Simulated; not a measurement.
# The two refractive indices of WSe₂

WSe₂ (space group P6₃/mmc, No. 194); a = 3.290 Å and c = 12.970 Å. The program computed the response with PBEsol and spin–orbit coupling, for independent particles, on a mesh of 9 × 9 × 2 k-points with the bands interpolated in between.

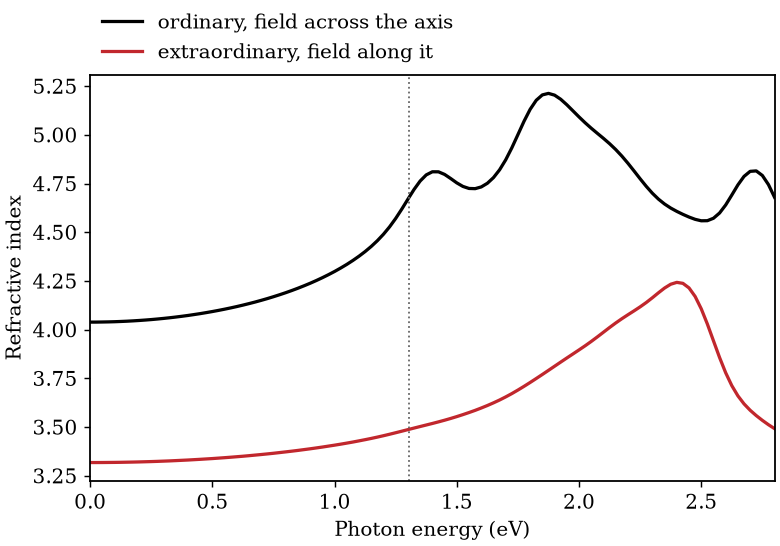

| photon energy (eV) | ordinary | extraordinary | difference |
| --- | --- | --- | --- |
| 0 | 4.039 | 3.318 | −0.721 |
| 1 | 4.299 | 3.407 | −0.892 |

In this calculation the crystal is optically negative below the gap: light polarised along the optic axis sees the lower index, and the difference far below the gap is −0.721. At 1.2 eV, just below the smallest vertical gap of 1.30 eV, it is −1.034. The dotted line marks that gap. Local fields are left out. They act differently on the two directions and can change the difference.

The smallest gap of all, 0.87 eV, is indirect; the weak absorption that sets in there needs phonons and is missing here. Since PBEsol tends to underestimate gaps, a measured index is probably lower.

Cost of the run (SCF, optical response and bands, PBEsol, spin-orbit, WSe2, 6 atoms, k-mesh 8×8×2, cutoff 420 eV, dense mesh 9×9×2): 49 min of wall time on 4 threads of Intel Xeon at 2.50GHz (Skylake/Cascade Lake), shared host.
